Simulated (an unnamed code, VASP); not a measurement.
# FeGe in two plane-wave programs

Aim: how closely do two programs agree when they are given the same cell, functional and k mesh?

Main program and level: unnamed code; plane waves, with VASP 6.6.1 beside it; zone-centre phonons at LDA, DFT+U.

### 1. Set-up

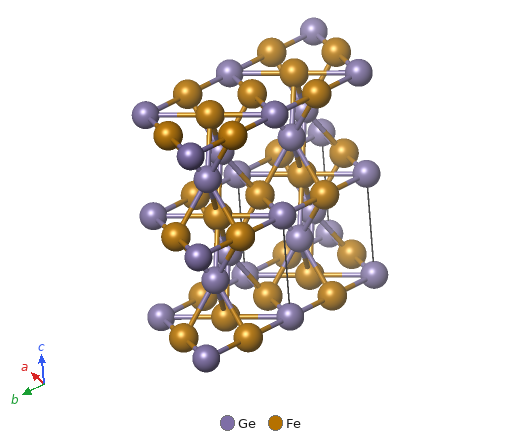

The cell as given, from a free direction (germanium purple, iron orange). 1×2×2 cells are drawn. Some periodic images of atoms are drawn too.

### 2. VASP: zone-centre phonons, LDA, DFT+U

Second derivatives magnify differences that forces hide, and they need a tight electronic threshold.

Lines of VASP's logs that name or quote its potential files are left out.

INCAR reads:

```
SYSTEM = FeGe
PREC = Accurate
ENCUT = 450
EDIFF = 1E-08
NELM = 100
ISMEAR = 1
SIGMA = 0.15
LREAL = .FALSE.
ALGO = Normal
GGA = CA
NBANDS = 43
ISPIN = 2
MAGMOM = 0 0 0 3 3 3
LDAU = .TRUE.
LDAUTYPE = 2
LDAUL = -1 2
LDAUU = 0 5.3
LDAUJ = 0 0
LDAUPRINT = 1
LASPH = .TRUE.
LMAXMIX = 4
LORBIT = 11
LWAVE = .FALSE.
LCHARG = .FALSE.
KPAR = 4
IBRION = 6
NFREE = 2
POTIM = 0.015
NSW = 1
ISIF = 2
```

POSCAR reads:

```
FeGe
1.0
    5.0093881021      0.0000000000      0.0000000000
   -2.5046940511      4.3382573538      0.0000000000
    0.0000000000      0.0000000000      4.1396912503
Ge Fe
3 3
Direct
    0.6666666667      0.3333333333      0.5000000000
    0.3333333333      0.6666666667      0.5000000000
    0.0000000000      0.0000000000      0.0000000000
    0.0000000000      0.5000000000      0.0000000000
    0.5000000000      0.5000000000      0.0000000000
    0.5000000000      0.0000000000      0.0000000000
```

KPOINTS reads:

```
Automatic mesh
0
Gamma
8 8 10
0 0 0
```

The projector-augmented-wave data sets are Ge_d and Fe (LDA family, release 64).

The run is started by

```
> mpirun -np 4 vasp_std
```

Numbers of over 12 decimals in the logs are rounded to 6 here.

What it wrote:

```text
[banner, memory and clock lines left out]
running    4 mpi-ranks, on    1 nodes
 distrk:  each k-point on    1 cores,    4 groups
 distr:  one band on    1 cores,    1 groups

 POSCAR found type information on POSCAR GeFe
 POSCAR found :  2 types and       6 ions
 LDA part: xc-table for (Slater(with rela. corr.)+CA(PZ))
 , standard interpolation
 POSCAR, INCAR and KPOINTS ok, starting setup
 FFT: planning ... GRIDC
 FFT: planning ... GRID_SOFT
 FFT: planning ... GRID
 WAVECAR not read
 entering main loop
       N       E                     dE             d eps       ncg     rms          rms(c)
DAV:   1     0.637978540433E+03    0.63798E+03   -0.26885E+04 11739   0.349E+03
DAV:   2     0.918215886403E+02   -0.54616E+03   -0.52200E+03 10320   0.771E+02
DAV:   3    -0.252488439685E+02   -0.11707E+03   -0.11184E+03 10361   0.235E+02
DAV:   4    -0.330886949697E+02   -0.78399E+01   -0.76956E+01 12423   0.704E+01
DAV:   5    -0.332847349499E+02   -0.19604E+00   -0.19538E+00 12135   0.117E+01    0.232E+01
DAV:   6    -0.332702534062E+02    0.14482E-01   -0.38503E+01 12160   0.659E+01    0.178E+01
DAV:   7    -0.312550020008E+02    0.20153E+01   -0.10505E+01 11920   0.416E+01    0.857E+00
DAV:   8    -0.314520888636E+02   -0.19709E+00   -0.10816E+00 12236   0.567E+00    0.480E+00
DAV:   9    -0.315475867667E+02   -0.95498E-01   -0.43604E-01 13833   0.574E+00    0.148E+00
DAV:  10    -0.316148729919E+02   -0.67286E-01   -0.12446E-01 12857   0.223E+00    0.905E-01
DAV:  11    -0.316768153100E+02   -0.61942E-01   -0.12405E-01 12548   0.204E+00    0.443E-01
DAV:  12    -0.316853265974E+02   -0.85113E-02   -0.16246E-02 12264   0.971E-01    0.251E-01
DAV:  13    -0.316880246574E+02   -0.26981E-02   -0.50183E-03 12393   0.416E-01    0.147E-01
DAV:  14    -0.316887993114E+02   -0.77465E-03   -0.19498E-03 12641   0.248E-01    0.679E-02
DAV:  15    -0.316889182859E+02   -0.11897E-03   -0.37807E-04 11710   0.121E-01    0.371E-02
DAV:  16    -0.316889515947E+02   -0.33309E-04   -0.91344E-05 12614   0.699E-02    0.175E-02
DAV:  17    -0.316889646694E+02   -0.13075E-04   -0.25234E-05 12111   0.350E-02    0.768E-03
DAV:  18    -0.316889677011E+02   -0.30317E-05   -0.65699E-06 12219   0.183E-02    0.458E-03
DAV:  19    -0.316889691636E+02   -0.14625E-05   -0.37993E-06 12701   0.125E-02    0.195E-03
DAV:  20    -0.316889692809E+02   -0.11726E-06   -0.69236E-07 10780   0.604E-03    0.950E-04
DAV:  21    -0.316889693022E+02   -0.21269E-07   -0.13070E-07 10192   0.268E-03    0.416E-04
DAV:  22    -0.316889692974E+02    0.47803E-08   -0.27974E-08  7843   0.124E-03
   1 F= -.31688969E+02 E0= -.31689346E+02  d E =0.112939E-02  mag=     8.1925
[... from here on, the cycles between the ionic steps are left out ...]
   2 F= -.31688523E+02 E0= -.31688891E+02  d E =0.110412E-02  mag=     8.1928
   6 F= -.31687744E+02 E0= -.31688118E+02  d E =0.112200E-02  mag=     8.1924
   7 F= -.31687744E+02 E0= -.31688118E+02  d E =0.112204E-02  mag=     8.1924
   8 F= -.31688800E+02 E0= -.31689176E+02  d E =0.112767E-02  mag=     8.1926
   9 F= -.31688800E+02 E0= -.31689176E+02  d E =0.112759E-02  mag=     8.1926
  10 F= -.31687698E+02 E0= -.31688072E+02  d E =0.112443E-02  mag=     8.1923
  11 F= -.31687698E+02 E0= -.31688073E+02  d E =0.112437E-02  mag=     8.1923
  12 F= -.31688066E+02 E0= -.31688439E+02  d E =0.111947E-02  mag=     8.1924
 Finite differences progress:
  Degree of freedom:   6/  6
  Displacement:        1/  2
  Total:              11/ 12
 bond charge predicted
       N       E                     dE             d eps       ncg     rms          rms(c)
DAV:   1    -0.316679128701E+02    0.20153E-01   -0.26937E+00 23183   0.532E+00    0.137E+00
DAV:   2    -0.316851886680E+02   -0.17276E-01   -0.33230E-02 27147   0.119E+00    0.688E-01
DAV:   3    -0.316882845544E+02   -0.30959E-02   -0.29015E-03 28188   0.720E-01    0.213E-01
DAV:   4    -0.316881689112E+02    0.11564E-03   -0.84317E-04 27120   0.583E-01    0.157E-01
DAV:   5    -0.316880570392E+02    0.11187E-03   -0.36035E-04 34241   0.313E-01    0.548E-02
DAV:   6    -0.316880658050E+02   -0.87659E-05   -0.61924E-05 27696   0.706E-02    0.153E-02
DAV:   7    -0.316880659174E+02   -0.11237E-06   -0.43994E-06 23795   0.180E-02    0.547E-03
DAV:   8    -0.316880656591E+02    0.25832E-06   -0.64545E-07 29107   0.785E-03    0.336E-03
DAV:   9    -0.316880656049E+02    0.54140E-07   -0.43718E-07 28355   0.849E-03    0.174E-03
DAV:  10    -0.316880656007E+02    0.42692E-08   -0.10130E-07 24448   0.494E-03    0.388E-04
DAV:  11    -0.316880656014E+02   -0.77307E-09   -0.10917E-08 12388   0.105E-03
  13 F= -.31688066E+02 E0= -.31688439E+02  d E =0.111935E-02  mag=     8.1924
 Finite differences progress:
  Degree of freedom:   6/  6
  Displacement:        2/  2
  Total:              12/ 12
```

From OUTCAR (step 2):

```text
ion  position               nearest neighbor table
   1  0.667  0.333  0.500-   6 2.52   6 2.52   4 2.52   4 2.52   5 2.52   5 2.52   2 2.89   2 2.89
                             2 2.89
   2  0.333  0.667  0.500-   6 2.52   6 2.52   4 2.52   4 2.52   5 2.52   5 2.52   1 2.89   1 2.89
                             1 2.89
   3  0.000  0.000  0.000-   5 2.50   5 2.50   4 2.50   4 2.50   6 2.50   6 2.50
   4  0.000  0.500  0.000-   6 2.50   6 2.50   3 2.50   3 2.50   5 2.50   5 2.50   2 2.52   2 2.52
                             1 2.52   1 2.52
   5  0.500  0.500  0.000-   3 2.50   3 2.50   6 2.50   6 2.50   4 2.50   4 2.50   2 2.52   2 2.52
                             1 2.52   1 2.52
   6  0.500  0.000  0.000-   4 2.50   4 2.50   5 2.50   5 2.50   3 2.50   3 2.50   2 2.52   2 2.52
                             1 2.52   1 2.52

  LATTYP: Found a hexagonal cell.
 ALAT       =     5.0093881021
 C/A-ratio  =     0.8263866097

 Subroutine GETGRP returns: Found 24 space group operations
 (whereof 24 operations were pure point group operations)

The static configuration has the point symmetry D_6h.

 Found     60 irreducible k-points:

   k-points           NKPTS =     60   k-points in BZ     NKDIM =     60   number of bands    NBANDS=     43

   dimension x,y,z NGX =    36 NGY =   36 NGZ =   30
   dimension x,y,z NGXF=    72 NGYF=   72 NGZF=   60

   ENCUT  =  450.0 eV  33.07 Ry    5.75 a.u.   8.66  8.66  7.16*2*pi/ulx,y,z

   NELECT =      66.0000    total number of electrons

 k-points in reciprocal lattice and weights: Automatic mesh
   0.00000000  0.00000000  0.00000000       0.002
   0.12500000 -0.00000000  0.00000000       0.009
   0.25000000 -0.00000000  0.00000000       0.009
   0.37500000  0.00000000  0.00000000       0.009
   0.50000000 -0.00000000  0.00000000       0.005
   0.12500000  0.12500000  0.00000000       0.009
   0.25000000  0.12500000  0.00000000       0.019
   0.37500000  0.12500000  0.00000000       0.019
   0.25000000  0.25000000  0.00000000       0.009
[...]
0.25000000  0.25000000  0.50000000       0.009
   0.37500000  0.25000000  0.50000000       0.009

atom =   4  type =  2  l = 2

 onsite density matrix

spin component  1

  0.9386  0.0000 -0.0075  0.0000 -0.0008
  0.0000  0.9409 -0.0000 -0.0047 -0.0000
 -0.0075 -0.0000  0.9213 -0.0000 -0.0043
  0.0000 -0.0047 -0.0000  0.9355 -0.0000
 -0.0008 -0.0000 -0.0043 -0.0000  0.9395

spin component  2

  0.3087 -0.0000 -0.0733 -0.0000 -0.1533
 -0.0000  0.1313  0.0000  0.0165  0.0000
 -0.0733  0.0000  0.6924  0.0000 -0.0423
[...]
total drift:                               -0.000000      0.000001     -0.000210

  FREE ENERGIE OF THE ION-ELECTRON SYSTEM (eV)
  ---------------------------------------------------
  free  energy   TOTEN  =       -31.6880656014 eV

  energy  without entropy=      -31.6891849505  energy(sigma->0) =      -31.68843872

 Eigenvectors and eigenvalues of the dynamical matrix
 ----------------------------------------------------

   1 f  =    9.249614 THz    58.117041 2PiTHz  308.533927 cm-1    38.253314 meV
             X         Y         Z           dx          dy          dz
      2.504694  1.446086  2.069846    -0.013362    0.007059   -0.000000
     -0.000000  2.892172  2.069846    -0.013362    0.007059   -0.000000
      0.000000  0.000000  0.000000     0.452539   -0.239063   -0.000000
     -1.252347  2.169129  0.000000    -0.144383    0.545990   -0.000000
      1.252347  2.169129  0.000000     0.228497   -0.159861    0.000000
      2.504694  0.000000  0.000000    -0.569227   -0.129859    0.000000

   2 f  =    9.249614 THz    58.117041 2PiTHz  308.533927 cm-1    38.253314 meV
             X         Y         Z           dx          dy          dz
      2.504694  1.446086  2.069846    -0.007059   -0.013362    0.000000
     -0.000000  2.892172  2.069846    -0.007059   -0.013362    0.000000
      0.000000  0.000000  0.000000     0.239063    0.452539   -0.000000
     -1.252347  2.169129  0.000000     0.375143   -0.179026   -0.000000
      1.252347  2.169129  0.000000    -0.330708   -0.551906   -0.000000
      2.504694  0.000000  0.000000    -0.300706    0.245819   -0.000000

   3 f  =    9.021206 THz    56.681912 2PiTHz  300.915056 cm-1    37.308695 meV
             X         Y         Z           dx          dy          dz
      2.504694  1.446086  2.069846     0.000000   -0.000000    0.000000
     -0.000000  2.892172  2.069846     0.000000   -0.000000    0.000000
      0.000000  0.000000  0.000000    -0.000000    0.000000   -0.000000
     -1.252347  2.169129  0.000000    -0.500000   -0.288675   -0.000000
      1.252347  2.169129  0.000000     0.500000   -0.288675   -0.000000
      2.504694  0.000000  0.000000     0.000000    0.577350   -0.000000

   4 f  =    9.004009 THz    56.573857 2PiTHz  300.341414 cm-1    37.237573 meV
             X         Y         Z           dx          dy          dz
      2.504694  1.446086  2.069846    -0.000000    0.000000    0.525844
     -0.000000  2.892172  2.069846    -0.000000    0.000000    0.525844
      0.000000  0.000000  0.000000     0.000000   -0.000000   -0.037270
     -1.252347  2.169129  0.000000     0.000000    0.000000   -0.385395
      1.252347  2.169129  0.000000    -0.000000    0.000000   -0.385395
      2.504694  0.000000  0.000000    -0.000000   -0.000000   -0.385395

   5 f  =    7.044385 THz    44.261175 2PiTHz  234.975381 cm-1    29.133221 meV
             X         Y         Z           dx          dy          dz
      2.504694  1.446086  2.069846     0.000000    0.000000    0.000000
     -0.000000  2.892172  2.069846     0.000000    0.000000   -0.000000
      0.000000  0.000000  0.000000     0.000000    0.000000    0.000000
     -1.252347  2.169129  0.000000    -0.288675    0.500000    0.000000
      1.252347  2.169129  0.000000    -0.288675   -0.500000   -0.000000
      2.504694  0.000000  0.000000     0.577350   -0.000000    0.000000

   6 f  =    5.861229 THz    36.827191 2PiTHz  195.509568 cm-1    24.240086 meV
             X         Y         Z           dx          dy          dz
      2.504694  1.446086  2.069846     0.000000   -0.000000    0.000000
     -0.000000  2.892172  2.069846     0.000000   -0.000000    0.000000
      0.000000  0.000000  0.000000     0.000000   -0.000000   -0.000000
     -1.252347  2.169129  0.000000     0.000000    0.000000   -0.403656
      1.252347  2.169129  0.000000    -0.000000    0.000000   -0.412824
      2.504694  0.000000  0.000000    -0.000000    0.000000    0.816479

   7 f  =    5.861229 THz    36.827191 2PiTHz  195.509568 cm-1    24.240086 meV
             X         Y         Z           dx          dy          dz
      2.504694  1.446086  2.069846     0.000000   -0.000000    0.000000
     -0.000000  2.892172  2.069846     0.000000   -0.000000   -0.000000
      0.000000  0.000000  0.000000     0.000000   -0.000000    0.000000
     -1.252347  2.169129  0.000000    -0.000000   -0.000000    0.709739
      1.252347  2.169129  0.000000    -0.000000    0.000000   -0.704445
      2.504694  0.000000  0.000000    -0.000000    0.000000   -0.005293

   8 f  =    5.816161 THz    36.544017 2PiTHz  194.006244 cm-1    24.053698 meV
             X         Y         Z           dx          dy          dz
      2.504694  1.446086  2.069846    -0.099154    0.052382    0.000000
     -0.000000  2.892172  2.069846    -0.099154    0.052382   -0.000000
      0.000000  0.000000  0.000000    -0.520558    0.275006   -0.000000
     -1.252347  2.169129  0.000000     0.285546    0.193534    0.000000
      1.252347  2.169129  0.000000     0.558942   -0.323978   -0.000000
      2.504694  0.000000  0.000000    -0.025935   -0.301990    0.000000

   9 f  =    5.816161 THz    36.544017 2PiTHz  194.006244 cm-1    24.053698 meV
             X         Y         Z           dx          dy          dz
      2.504694  1.446086  2.069846     0.052382    0.099154   -0.000000
     -0.000000  2.892172  2.069846     0.052382    0.099154    0.000000
      0.000000  0.000000  0.000000     0.275006    0.520558   -0.000000
     -1.252347  2.169129  0.000000    -0.481824   -0.260157    0.000000
      1.252347  2.169129  0.000000     0.035689    0.013240   -0.000000
      2.504694  0.000000  0.000000     0.013701   -0.571637    0.000000

  10 f  =    5.755824 THz    36.164906 2PiTHz  191.993607 cm-1    23.804163 meV
             X         Y         Z           dx          dy          dz
      2.504694  1.446086  2.069846    -0.000000    0.000000   -0.707107
     -0.000000  2.892172  2.069846    -0.000000    0.000000    0.707107
      0.000000  0.000000  0.000000    -0.000000    0.000000   -0.000000
     -1.252347  2.169129  0.000000     0.000000    0.000000    0.000000
      1.252347  2.169129  0.000000     0.000000   -0.000000   -0.000000
      2.504694  0.000000  0.000000    -0.000000   -0.000000    0.000000

  11 f  =    4.282220 THz    26.905982 2PiTHz  142.839486 cm-1    17.709831 meV
             X         Y         Z           dx          dy          dz
      2.504694  1.446086  2.069846     0.625219   -0.330304   -0.000000
     -0.000000  2.892172  2.069846    -0.625219    0.330304    0.000000
      0.000000  0.000000  0.000000    -0.000000   -0.000000   -0.000000
     -1.252347  2.169129  0.000000     0.000000   -0.000000    0.000000
      1.252347  2.169129  0.000000     0.000000   -0.000000   -0.000000
      2.504694  0.000000  0.000000     0.000000   -0.000000    0.000000

  12 f  =    4.282220 THz    26.905982 2PiTHz  142.839486 cm-1    17.709831 meV
             X         Y         Z           dx          dy          dz
      2.504694  1.446086  2.069846     0.330304    0.625219    0.000000
     -0.000000  2.892172  2.069846    -0.330304   -0.625219   -0.000000
      0.000000  0.000000  0.000000    -0.000000   -0.000000    0.000000
     -1.252347  2.169129  0.000000     0.000000    0.000000    0.000000
      1.252347  2.169129  0.000000     0.000000   -0.000000   -0.000000
      2.504694  0.000000  0.000000    -0.000000   -0.000000   -0.000000

  13 f  =    3.544911 THz    22.273334 2PiTHz  118.245510 cm-1    14.660568 meV
             X         Y         Z           dx          dy          dz
      2.504694  1.446086  2.069846     0.483704   -0.255562    0.000000
     -0.000000  2.892172  2.069846     0.483704   -0.255562    0.000000
      0.000000  0.000000  0.000000    -0.398357    0.210469   -0.000000
     -1.252347  2.169129  0.000000    -0.212464    0.195819    0.000000
      1.252347  2.169129  0.000000    -0.146118    0.070245    0.000000
      2.504694  0.000000  0.000000    -0.288041    0.075575    0.000000
    [... 42 further lines ...]
     -1.252347  2.169129  0.000000     0.288357   -0.249168    0.000000
      1.252347  2.169129  0.000000     0.288359   -0.249171    0.000000
      2.504694  0.000000  0.000000     0.288356   -0.249171    0.000000

 ELASTIC MODULI CONTR FROM IONIC RELAXATION (kBar)
 Direction    XX          YY          ZZ          XY          YZ          ZX
 --------------------------------------------------------------------------------
 XX         -31.4890     31.4890     -0.0000      0.0000      0.0000     -0.0000
 YY          31.4890    -31.4890     -0.0000      0.0000     -0.0000      0.0000
 ZZ          -0.0000     -0.0000     -0.0000      0.0000     -0.0000      0.0000
 XY           0.0000      0.0000      0.0000    -31.4890      0.0000     -0.0000
 YZ           0.0000     -0.0000     -0.0000      0.0000     -0.0000      0.0000
 ZX          -0.0000      0.0000      0.0000     -0.0000      0.0000     -0.0000
 --------------------------------------------------------------------------------

 total charge
# of ion       s       p       d       tot
------------------------------------------
    1        1.173   1.174  10.050  12.397
    2        1.173   1.174  10.050  12.397
    3        1.184   1.186  10.028  12.398
    4        0.433   0.549   6.412   7.395
    5        0.433   0.549   6.412   7.395
    6        0.433   0.549   6.412   7.395
--------------------------------------------------
tot          4.829   5.181  49.365  59.376

 magnetization (x)
# of ion       s       p       d       tot
------------------------------------------
    1        0.008  -0.069  -0.002  -0.063
    2        0.008  -0.069  -0.002  -0.063
    3        0.013  -0.162   0.003  -0.146
    4        0.004  -0.007   2.904   2.901
    5        0.004  -0.007   2.904   2.901
    6        0.004  -0.007   2.904   2.901
--------------------------------------------------
tot          0.042  -0.321   8.712   8.433
```

(Part 1 of 2 ends here.)

[Lines on the potential files, build, host, timing and source positions are cut from VASP's logs without a mark.]

[Logs are printed without paths, hosts, clocks, repeated set-up lines and the standing remarks that a program may print on its own settings, such as how far it seeks lower states.]

[Hosts, paths, dates, database ids (printed as entryN), source tags and the programs' standing remarks are cut or masked in the printed files.]
